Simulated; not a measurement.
# FH2NS2Si: single points with varied inputs, part 2 of 2

Gaussian basis; the settings change from run to run. Earlier steps stand in the parts before.

**7. BHLYP/aug-cc-pVDZ**

This run has atoms shaken by 0.08 Å, relativity set to none, high accuracy.

Contents of in.yaml:

```yaml
crystal:
  periodic: [false, false, false]
  atoms:
    - {symbol: N, position_ang: [0.429268, 0.191998, 1.054920]}
    - {symbol: Si, position_ang: [-0.239826, -0.262061, -0.447304]}
    - {symbol: F, position_ang: [-0.181114, -1.937135, -0.289955]}
    - {symbol: S, position_ang: [-1.864541, 0.656060, -1.225870]}
    - {symbol: S, position_ang: [0.187128, 0.594547, -2.236742]}
    - {symbol: H, position_ang: [0.575546, 1.024700, 1.375250]}
    - {symbol: H, position_ang: [0.926014, -0.512108, 1.744256]}
basis:
  gaussian: {orbitals: aug-cc-pVDZ}
hamiltonian: {xc: {name: BHLYP}, pseudopotentials: {relativity: none}}
accuracy: high
```

Command:

```sh
$ dft run in.yaml --threads 2 --pin off --events-out ev --progress --plain --max-ram 4352MiB
```

What it wrote:

```text
Functional definition: BHLYP
  name "BHLYP"
  cite "Becke, J. Chem. Phys. 98, 1372 (1993) doi:10.1063/1.464304"
  cite "Becke, Phys. Rev. A 38, 3098 (1988) doi:10.1103/PhysRevA.38.3098"
  cite "Lee, Yang & Parr, Phys. Rev. B 37, 785 (1988) doi:10.1103/PhysRevB.37.785"
  parameter a = 0.5
  exchange = (1 - a)*b88_x + a*exact_x
  correlation = lyp_c
2912 factors; integrals over basis functions are off by at most 3.7e-9 eV
mean field evaluation 1: about -33782.7100 eV, gradient 5.7e1 eV
mean field evaluation 2: about -33780.9790 eV, gradient 6.3e1 eV
mean field evaluation 4: about -33788.7495 eV, gradient 1.3e0 eV
mean field evaluation 8: about -33789.1482 eV, gradient 2.6e-1 eV
mean field evaluation 16: about -33789.1485 eV, gradient 2.4e-4 eV
mean field evaluation 32: about -33789.1485 eV, gradient 1.3e-8 eV
mean field -33789.14847709 eV, -1241.7283034257 hartree, gradient 1.3e-8 eV, S^2 0.000000; 0 other end points of the search recorded, 0 dependent functions left out
reference -33789.14850793 eV, -1241.7283045591 hartree; 32, 32 occupied and 113, 113 virtual orbitals, 2912 factors
Total energy: -33789.14850793 eV, -1241.7283045591 hartree
```

It took 15 s on 2 threads of Arm Neoverse V2, shared host; peak memory 0.74 GiB.

**8. PBE0/x2c-TZVPPall**

Set apart from the defaults: multiplicity 3, atoms shaken by 0.03 Å, D4 dispersion.

Contents of in.yaml:

```yaml
crystal:
  periodic: [false, false, false]
  atoms:
    - {symbol: N, position_ang: [0.532246, 0.210744, 1.022780]}
    - {symbol: Si, position_ang: [-0.155064, -0.302592, -0.370319]}
    - {symbol: F, position_ang: [-0.210208, -1.888522, -0.280048]}
    - {symbol: S, position_ang: [-1.829360, 0.661981, -1.250393]}
    - {symbol: S, position_ang: [0.186368, 0.607299, -2.223553]}
    - {symbol: H, position_ang: [0.678685, 1.110903, 1.314598]}
    - {symbol: H, position_ang: [0.822424, -0.444201, 1.741295]}
basis:
  gaussian: {orbitals: x2c-TZVPPall}
magnetization: {spin_polarized: true, initial_magnetization: 2}
hamiltonian: {xc: {name: PBE0}, dispersion: d4}
```

Same command.

What it wrote:

```text
Functional definition: PBE0
  name "PBE0"
  cite "Adamo & Barone, J. Chem. Phys. 110, 6158 (1999) doi:10.1063/1.478522"
  cite "Perdew, Burke & Ernzerhof, Phys. Rev. Lett. 77, 3865 (1996) doi:10.1103/PhysRevLett.77.3865"
  parent pbe
  parameter a = 0.25
  parameter kappa = 0.804
  parameter beta = 0.06672455060314922
  exchange = (1 - a)*pbe_x(kappa = kappa, mu = beta*pi^2/3) + a*exact_x
  correlation = pbe_c(beta = beta)
1345 factors; their error is unknown
mean field evaluation 1: about -33849.4972 eV, gradient 4.5e1 eV
mean field evaluation 2: about -33835.8787 eV, gradient 6.6e1 eV
mean field evaluation 4: about -33856.2637 eV, gradient 4.3e0 eV
mean field evaluation 8: about -33856.3364 eV, gradient 2.5e-1 eV
mean field evaluation 16: about -33856.4095 eV, gradient 1.9e-3 eV
mean field -33856.40950415 eV, -1244.2001005788 hartree, gradient 4.7e-5 eV, S^2 2.014616; 0 other end points of the search recorded, 0 dependent functions left out
reference -33856.40953058 eV, -1244.2001015501 hartree; 33, 31 occupied and 183, 185 virtual orbitals, 1345 factors
Total energy: -33856.61061616 eV, -1244.2074913090 hartree
Relativity: scalar
```

Run time: 9.5 s. Hardware: 2 threads of Arm Neoverse V2, shared host; peak memory 0.78 GiB.

⟨S²⟩ 2.015.

**9. B97M-V/cc-pVTZ**

Options: coordinates scaled by 0.96, density fitting with def2-universal-jkfit.

Contents of in.yaml:

```yaml
crystal:
  periodic: [false, false, false]
  atoms:
    - {symbol: N, position_ang: [0.505576, 0.162124, 1.020171]}
    - {symbol: Si, position_ang: [-0.171366, -0.289174, -0.365865]}
    - {symbol: F, position_ang: [-0.185251, -1.808738, -0.323080]}
    - {symbol: S, position_ang: [-1.719497, 0.653010, -1.201575]}
    - {symbol: S, position_ang: [0.174904, 0.608947, -2.114223]}
    - {symbol: H, position_ang: [0.644103, 1.084585, 1.264343]}
    - {symbol: H, position_ang: [0.810284, -0.475939, 1.676359]}
basis:
  gaussian: {orbitals: cc-pVTZ, fitting: {mean_field: def2-universal-jkfit}}
hamiltonian: {xc: {name: B97M-V}}
output: {forces: true}
```

Launched as before.

What it wrote, shortened:

```text
Functional definition: B97M-V
  name "B97M-V"
  cite "Mardirossian & Head-Gordon, J. Chem. Phys. 142, 074111 (2015) doi:10.1063/1.4907719"
  cite "Becke, J. Chem. Phys. 107, 8554 (1997) doi:10.1063/1.475007"
  cite "Vydrov & Van Voorhis, J. Chem. Phys. 133, 244103 (2010) doi:10.1063/1.3521275"
  # Of w^i u^j: cxij and so on, Table III.
[...]
  gx(w, u) = cx00 + cx01*u + cx02*u^2 + (cx10 + cx11*u)*w
  gss(w, u) = css00 + css02*u^2 + css10*w + (css32*w^3 + css42*w^4)*u^2
  gos(w, u) = cos00 + cos01*u + cos03*u^3 + cos10*w + cos32*w^3*u^2
[...]
      + integral(e_c_pw_mod_opposite_spin*gos(b97_w_opposite, b97_u_opposite)) + vv10(b, c)
574 factors; integrals over basis functions are off by at most 8.9e-1 eV
[...]
mean field -33785.35605765 eV, -1241.5889345819 hartree, gradient 6.4e-6 eV, S^2 0.000000; 0 other end points of the search recorded, 0 dependent functions left out
[...]
reference -33785.35610749 eV, -1241.5889364135 hartree; 32, 32 occupied and 158, 158 virtual orbitals, 574 factors
Total energy: -33785.35610749 eV, -1241.5889364135 hartree
Atom 0 at     0.505576     0.162124     1.020171 Å, force     0.301687     0.246734     0.628018 eV/Å
Atom 1 at    -0.171366    -0.289174    -0.365865 Å, force    -0.036707     0.345728    -0.093400 eV/Å
Atom 2 at    -0.185251    -1.808738    -0.323080 Å, force    -0.038156    -2.999882     0.061885 eV/Å
Atom 3 at    -1.719497     0.653010    -1.201575 Å, force    -2.613670     0.943612    -0.284002 eV/Å
Atom 4 at     0.174904     0.608947    -2.114223 Å, force     1.440808     0.848897    -2.236894 eV/Å
Atom 5 at     0.644103     1.084585     1.264343 Å, force     0.324207     1.748564     0.591358 eV/Å
Atom 6 at     0.810284    -0.475939     1.676359 Å, force     0.621832    -1.133652     1.333033 eV/Å
Dipole moment:     0.285657     0.058480     0.588883 e Å
```

Wall time 11 s (2 threads of Arm Neoverse V2, shared host).

Largest force 3.001 eV/Å, dipole 3.16 D.

**10. wB97X-V/aug-pcseg-2**

Options: atoms shaken by 0.15 Å.

Contents of in.yaml:

```yaml
crystal:
  periodic: [false, false, false]
  atoms:
    - {symbol: N, position_ang: [0.399557, -0.094929, 0.922596]}
    - {symbol: Si, position_ang: [-0.388299, -0.565121, -0.030620]}
    - {symbol: F, position_ang: [-0.179126, -1.823481, -0.322346]}
    - {symbol: S, position_ang: [-1.796609, 0.532089, -1.375743]}
    - {symbol: S, position_ang: [0.391447, 0.133498, -2.105653]}
    - {symbol: H, position_ang: [0.825170, 0.973035, 1.340280]}
    - {symbol: H, position_ang: [0.686756, -0.507310, 1.824433]}
basis:
  gaussian: {orbitals: aug-pcseg-2}
hamiltonian: {xc: {name: wB97X-V}}
output: {forces: true}
```

The command is unchanged.

What it wrote, shortened:

```text
Functional definition: wB97X-V
  name "wB97X-V"
  cite "Mardirossian & Head-Gordon, Phys. Chem. Chem. Phys. 16, 9904 (2014) doi:10.1039/C3CP54374A"
  cite "Becke, J. Chem. Phys. 107, 8554 (1997) doi:10.1063/1.475007"
  cite "Vydrov & Van Voorhis, J. Chem. Phys. 133, 244103 (2010) doi:10.1063/1.3521275"
[...]
      + integral(e_c_pw_opposite_spin*poly(b97_u_opposite, cos0, cos1)) + vv10(b, c)
1504 factors; their error is unknown
502 factors; integrals over basis functions are off by at most 3.6e-5 eV
[...]
mean field -33779.97147058 eV, -1241.3910546569 hartree, gradient 5.5e-5 eV, S^2 0.000000; 0 other end points of the search recorded, 0 dependent functions left out
[...]
reference -33779.97146691 eV, -1241.3910545217 hartree; 32, 32 occupied and 256, 256 virtual orbitals, 1504 factors
Total energy: -33779.97146691 eV, -1241.3910545217 hartree
Atom 0 at     0.399557    -0.094929     0.922596 Å, force    19.085567    15.135768    26.642278 eV/Å
Atom 1 at    -0.388299    -0.565121    -0.030620 Å, force   -19.049796    13.342433   -21.364196 eV/Å
Atom 2 at    -0.179126    -1.823481    -0.322346 Å, force     2.054245   -23.390306    -3.620993 eV/Å
Atom 3 at    -1.796609     0.532089    -1.375743 Å, force     2.456030    -1.411958     1.193943 eV/Å
Atom 4 at     0.391447     0.133498    -2.105653 Å, force    -2.016765     0.883621     0.877981 eV/Å
Atom 5 at     0.825170     0.973035     1.340280 Å, force    -2.197303    -3.844475    -2.750223 eV/Å
Atom 6 at     0.686756    -0.507310     1.824433 Å, force    -0.331978    -0.715083    -0.978790 eV/Å
Dipole moment:     0.302763    -0.164573     1.563075 e Å
```

Wall time 28 s (2 threads of Arm Neoverse V2, shared host); peak memory 1.4 GiB.

Largest force 36.099 eV/Å, dipole 7.69 D.

**11. The runs in one table**

| level | charge | multiplicity | geometry | functions | energy (eV) | time |
| --- | --- | --- | --- | --- | --- | --- |
| BLYP/6-31++G** | 0 | 1 | relaxed | 119 | -33789.509 | 2.7 s |
| B97/def2-SVP | 1 | 2 | relaxed | 92 | -33764.486 | 5.5 s |
| BHLYP/cc-pVDZ | 0 | 1 | relaxed, point charge | 92 | -33788.996 | 2.8 s |
| CAM-B3LYP/pcseg-2 | 0 | 1 | shaken | 190 | -33794.394 | 6 s |
| LC-wPBE/def2-mTZVP | 0 | 1 | relaxed | 110 | -33781.814 | 2.1 s |
| BHLYP/aug-cc-pVDZ | 0 | 1 | shaken | 145 | -33789.149 | 15 s |
| PBE0/x2c-TZVPPall | 0 | 3 | shaken | 216 | -33856.611 | 9.5 s |
| B97M-V/cc-pVTZ | 0 | 1 | scaled | 190 | -33785.356 | 11 s |
| wB97X-V/aug-pcseg-2 | 0 | 1 | shaken | 288 | -33779.971 | 28 s |

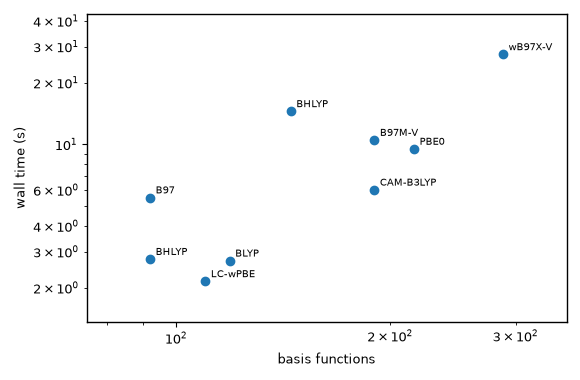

Wall time against the number of basis functions (shared host).

**12. Summary of results**

The summary covers parts 1 to 2.

| quantity | value |
| --- | --- |
| runs | 9 |
| quickest | LC-wPBE/def2-mTZVP, 2.1 s |
| slowest | wB97X-V/aug-pcseg-2, 28 s |
| spread of total energies, same state and geometry | 7.7 eV |
| dipole, same state and geometry | 3.26 to 3.60 D |

**Reading.** wB97X-V/aug-pcseg-2 took 13 times as long as LC-wPBE/def2-mTZVP. The jobs differ in tasks and options as well as level. Total energies at one charge and spin differ by 8 eV between levels, so only differences within one level mean anything. At the PBE0-D4/def2-TZVP geometry and in the same state, runs without warnings or point charges leave forces up to 1.72 eV/Å (BLYP/6-31++G**), against 36.1 eV/Å where the atoms were moved.
